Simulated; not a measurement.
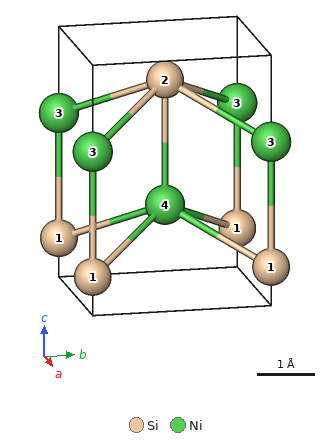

Fig. 1: The input geometry (ball-and-stick view of the cell of the calculation, seen slightly off an axis; atoms are numbered from 1 in the order of the input).

Band-structure calculation of NiSi

The run: band-structure calculation of NiSi (4 atoms in the cell). Method and program: DFT r2SCAN, scalar-relativistic, plane waves, PAW, no spin polarisation.

The structure derives from a Materials Project entry. Figures and captions count atoms from 1; the log counts them from 0 in places.

## Input file
```yaml
crystal:
  lattice:
    - [2.7879298336, 0.0, 0.0]
    - [0.0, 3.2484523662, 0.0]
    - [0.0, 0.0, 4.6032108123]
  atoms:
    - { symbol: Si, position: [0.0, 0.0, 0.1547529409] }
    - { symbol: Si, position: [0.5, 0.5, 0.8452470591] }
    - { symbol: Ni, position: [0.0, 0.0, 0.6544443793] }
    - { symbol: Ni, position: [0.5, 0.5, 0.3455556207] }
basis:
  ecutwfc: 500
kpoints:
  mp_grid: { grid: [16, 14, 10] }
  band_path:
    path:
      - [[0.0, 0.0, 0.0], [0.5, 0.0, 0.0], [0.5, 0.5, 0.0], [0.0, 0.5, 0.0], [0.0, 0.0, 0.0], [0.0, 0.0, 0.5], [0.5, 0.0, 0.5], [0.5, 0.5, 0.5], [0.0, 0.5, 0.5], [0.0, 0.0, 0.5]]
      - [[0.5, 0.0, 0.0], [0.5, 0.0, 0.5]]
      - [[0.0, 0.5, 0.0], [0.0, 0.5, 0.5]]
      - [[0.5, 0.5, 0.0], [0.5, 0.5, 0.5]]
    npoints: 12
hamiltonian:
  xc: r2scan
scf:
  occupations: { method: fermi_dirac, width: 0.1 }
  n_extra_bands: 6
output:
  forces: true
  stress: true
  eigenvalues: true
```

Launched with:
```bash
dft run input.yaml --threads 2 --pin off --max-ram 5120MiB --backend cpu --events-out ev --progress --plain --runs-dir out
```

## Output
```
scf.n_extra_bands = 6 over 22 filled bands (N_el = 44.0): the run solves 28 bands
Engine: dft, x86_64-unknown-linux-gnu
Pseudopotentials: kind: paw
Pseudopotential: Si, paw, valence charge 4, recommended cutoff 500 eV (meta_gga), Si.paw
Pseudopotential: Ni, paw, valence charge 18, recommended cutoff 500 eV (meta_gga), Ni.paw
Functional definition: r2SCAN
  parameter k0 = 0.174
  parameter k1 = 0.065
  parameter a1 = 4.9479
  exchange = r2scan_x(k0 = k0, k1 = k1, a1 = a1)
  correlation = r2scan_c
Crystal: 4 atoms, lattice volume = 41.689 Å³
Basis set: ecut = 500 eV, 1057 PW (Γ), exchange–correlation on 96×96×144 points (64 copies of the dense FFT grid, shifted against one another)
Bands: 28, of which v1, the nominal top of the filled ones, is band 22 counted from 1 (21 counted from 0)
Symmetry: 8 space group operations
Space group: Pmmn (ITA 59), of the structure as read, at distance tolerance 3.5e-5 Å
k-points: 432 of 2240
Non-local potential: Si, projectors of the file, l = 0: 2, l = 1: 2, l = 2: 2
Non-local potential: Ni, projectors of the file, l = 0: 3, l = 1: 2, l = 2: 3, l = 3: 1
PAW form: soft (Blöchl's): semilocal exchange-correlation on the pseudo side does not see the compensation charge
PAW frozen core: Si, regenerated for the run's functional (the file was generated under x = pbe(κ = 0.804, μ = 0.2195149727645171), c = pbe(β = 0.06672455060314922))
PAW frozen core: Ni, regenerated for the run's functional (the file was generated under x = pbe(κ = 0.804, μ = 0.2195149727645171), c = pbe(β = 0.06672455060314922))
PAW one-centre angular grid: Si, 302 points (default); XC on 160 Gauss nodes
PAW one-centre angular grid: Ni, 590 points (default); XC on 160 Gauss nodes
Initial density: superposition of atomic densities (neutral atoms: chi_scale 0, normalization atom), corrected by the library's trained network
Initial wavefunctions: pseudopotential atomic-orbital guess
Functional: x = r2scan, c = r2scan; τ floored in thin density (d = 2e-4 eV/Å³)
SCF iter   1: F=—  HF=-12970.097928 eV  |F-HF|=—  |Δ(HF+E_count)|=         —  Δρ=3.41e-2  dr2=4.30e-1  dr2_τ=1.43e-1  ethr=1.77e-3  ⟨swp⟩=5.4  Hψ=51883  notcnv=0
preconditioner: auto → Kerker (q_TF=auto, 2.753 Å⁻¹)  [metal: Δε(μ)=0.012 eV  Ē_g=9.424 eV  σ=0.100 eV  W_gap=0.03  n_scr=16 (ndim 8)  ℏωp=30.4 eV  f_vac=0.000  D(μ)=0.86/eV (n_scr^D=4)]
SCF iter   2: F=—  HF=-12970.235161 eV  |F-HF|=—  |Δ(HF+E_count)|=   1.37e-1  Δρ=2.37e-2  dr2=1.09e-1  dr2_τ=2.40e-3  ethr=9.77e-4  ⟨swp⟩=3.0  Hψ=24143  notcnv=0  defer=206
SCF iter   3: F=—  HF=-12970.210189 eV  |F-HF|=—  |Δ(HF+E_count)|=   2.50e-2  Δρ=8.26e-3  dr2=3.18e-2  dr2_τ=6.75e-5  ethr=2.49e-4  ⟨swp⟩=2.3  Hψ=20670  notcnv=0  defer=206
SCF iter   4: F=—  HF=-12970.205313 eV  |F-HF|=—  |Δ(HF+E_count)|=   4.88e-3  Δρ=2.51e-3  dr2=1.80e-3  dr2_τ=1.77e-5  ethr=7.23e-5  ⟨swp⟩=1.2  Hψ=14420  notcnv=0  defer=194
SCF iter   5: F=—  HF=-12970.205386 eV  |F-HF|=—  |Δ(HF+E_count)|=   7.29e-5  Δρ=1.52e-3  dr2=5.55e-4  dr2_τ=7.26e-6  ethr=4.10e-6  ⟨swp⟩=2.0  Hψ=18868  notcnv=0  defer=194
SCF iter   6: F=—  HF=-12970.205316 eV  |F-HF|=—  |Δ(HF+E_count)|=   7.03e-5  Δρ=4.80e-4  dr2=6.52e-5  dr2_τ=4.12e-7  ethr=1.26e-6  ⟨swp⟩=2.0  Hψ=16810  notcnv=0  defer=194
SCF iter   7: F=—  HF=-12970.205315 eV  |F-HF|=—  |Δ(HF+E_count)|=   1.14e-6  Δρ=1.39e-4  dr2=4.34e-6  dr2_τ=4.17e-8  ethr=1.48e-7  ⟨swp⟩=1.3  Hψ=12875  notcnv=0  defer=194
SCF iter   8: F=—  HF=-12970.205315 eV  |F-HF|=—  |Δ(HF+E_count)|=   5.01e-8  Δρ=1.35e-5  dr2=1.14e-7  dr2_τ=1.41e-9  ethr=9.86e-9  ⟨swp⟩=2.4  Hψ=19398  notcnv=0  defer=194
SCF iter   9: F=-12970.205315 eV  HF=-12970.205315 eV  |F-HF|=5.97e-9  |Δ(HF+E_count)|=   6.44e-9  Δρ=7.65e-6  dr2=2.10e-8  dr2_τ=1.98e-10  ethr=2.27e-10  ⟨swp⟩=6.3  Hψ=47833  notcnv=0
SCF 1 converged in 9 iterations: F = -12970.205315 eV  dr2 = 2.10e-8
  greatest PAW one-centre occupation: 1.001 electrons in one spin orbital (limit 2), on the Ni atom at site 3 (counted from 0), in its partial waves of l = 1
NSCF: frozen V_eff on 148 k-points
SCF converged after 9 iterations
Free energy (F): -12970.205315 eV
Harris-Foulkes:  -12970.205315 eV  (|F-HF|=5.97e-9)
Internal energy: -12970.176672 eV  (E = F + TS)
E sigma→0 (E₀):  -12970.190993 eV
Entropy (-TS):   -0.028643 eV (-7.161 meV/atom)
Fermi energy:    17.904883 eV
--- Per-component energies (eV) ---
  E_band       = -580.627007
  E_kinetic    = 666.481927
  E_local      = -8698.894648  (includes V_loc(G=0)·N_el)
  E_nonlocal   = 1328.679470
  E_hartree    = 3788.762253
  E_xc         = -269.321762
  E_vxc        = -347.728002  (∫ρ·V_xc dr)
  E_paw        = -4329.076347  (= ΣΔE_a)
  E_vpaw       = -1129.459557  (= ΣTr[D̂ρ^β])
  E_aug_tail   = 0.000489  (compensation charges beyond the density's cutoff)
  E_vtau       = 22.771518  (kinetic-family band-sum trace: ∫τ·v_τ [+ j·A + Jᵃ·Aᵃ] dr)
  E_ewald      = -5456.055051
  E_core_change = -0.753003  (= ΣΔE_core)
  E_smearing   = -0.028643  (= −TS)
  E_closure    = -0.000000  (closes the sum)
  Σ components = -12970.205315   (vs F -12970.205315, Δ=0.00e0)
--- Forces (eV/Å), atoms counted from 1 ---
  atom   1  Si     0.00000000     0.00000000     0.00033052
  atom   2  Si    -0.00000000     0.00000000    -0.00033052
  atom   3  Ni     0.00000000     0.00000000    -0.00040370
  atom   4  Ni    -0.00000000     0.00000000     0.00040370
  max |Σ_I F_I| component: 0.00e0 eV/Å
--- Stress (GPa, compression-positive) ---
       17.697561       0.000000       0.000000
        0.000000      17.698878       0.000000
        0.000000       0.000000      17.709261
  P = ⅓ Tr σ = 17.7019 GPa (177.019 kbar)
--- Band table (eV; the first three rows and the last of 432) ---
  k-point 0: bands = ["-90.0045", "-89.9892", "-49.0624", "-49.0211", "-48.9710", "-48.9110", "-48.8218", "-48.7817", "2.1453", "8.5994", "10.2218", "12.8422", "13.3488", "14.5411", "14.6347", "14.6733", "14.7278", "14.7462", "15.3450", "15.6936", "15.7453", "15.9962", "20.2810", "20.5675", "23.4841", "24.8864", "25.7645", "26.5459"]
  k-point 1: bands = ["-90.0045", "-89.9892", "-49.0624", "-49.0212", "-48.9710", "-48.9110", "-48.8218", "-48.7817", "2.2035", "8.1822", "10.5038", "12.8733", "13.3202", "14.5978", "14.6459", "14.6497", "14.6806", "14.7504", "15.3136", "15.7406", "15.8533", "16.1987", "20.3911", "20.5406", "22.9742", "24.8451", "25.9735", "26.3022"]
  k-point 2: bands = ["-90.0044", "-89.9891", "-49.0622", "-49.0215", "-48.9709", "-48.9111", "-48.8218", "-48.7818", "2.3700", "7.3979", "10.9273", "12.9499", "13.2459", "14.5143", "14.5249", "14.7032", "14.7616", "14.7699", "15.2304", "15.7282", "16.4596", "16.6949", "20.4710", "20.7038", "22.0129", "24.6674", "25.2242", "25.9379"]
  k-point 431: bands = ["-89.9942", "-89.9942", "-49.0385", "-49.0385", "-48.9524", "-48.9524", "-48.8276", "-48.8276", "9.9834", "9.9834", "10.0222", "10.0222", "12.3171", "12.3171", "13.7044", "13.7044", "14.5474", "14.5474", "15.3608", "15.3608", "16.3853", "16.3853", "17.4034", "17.4034", "19.4739", "19.4739", "26.3294", "26.3294"]
```

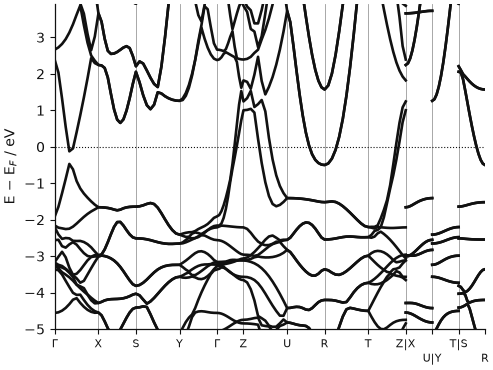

Fig. 2: Band structure along Γ–X–S–Y–Γ–Z–U–R–T–Z|X–U|Y–T|S–R, with energies from the Fermi level. Bands cross the Fermi level: a metal at this level of theory.

## Results in brief

| quantity | value |
| --- | --- |
| outcome | converged |
| space group (tolerance 0.01 Å) | Pmmn (59) |
| electrons treated | 44 |
| free energy | −12970.2053 eV |
| Fermi energy | 17.905 eV |
| gap on the k-point mesh | none (metallic) |
| pressure | 17.70 GPa |
| largest force (length of the vector) | under 0.001 eV/Å |
| hardware | 2 threads of Intel Xeon (Granite Rapids), 64 GiB of memory available, shared host |
| wall time | 20 s (CPU time 38 s) |
| peak memory | 0.82 GiB |

Results for this metal are sensitive to the k-point mesh. The run has no spin polarisation, so a magnetic state may lie lower. The cell is under a pressure of 17.7 GPa at this level, so it is not at its equilibrium volume.
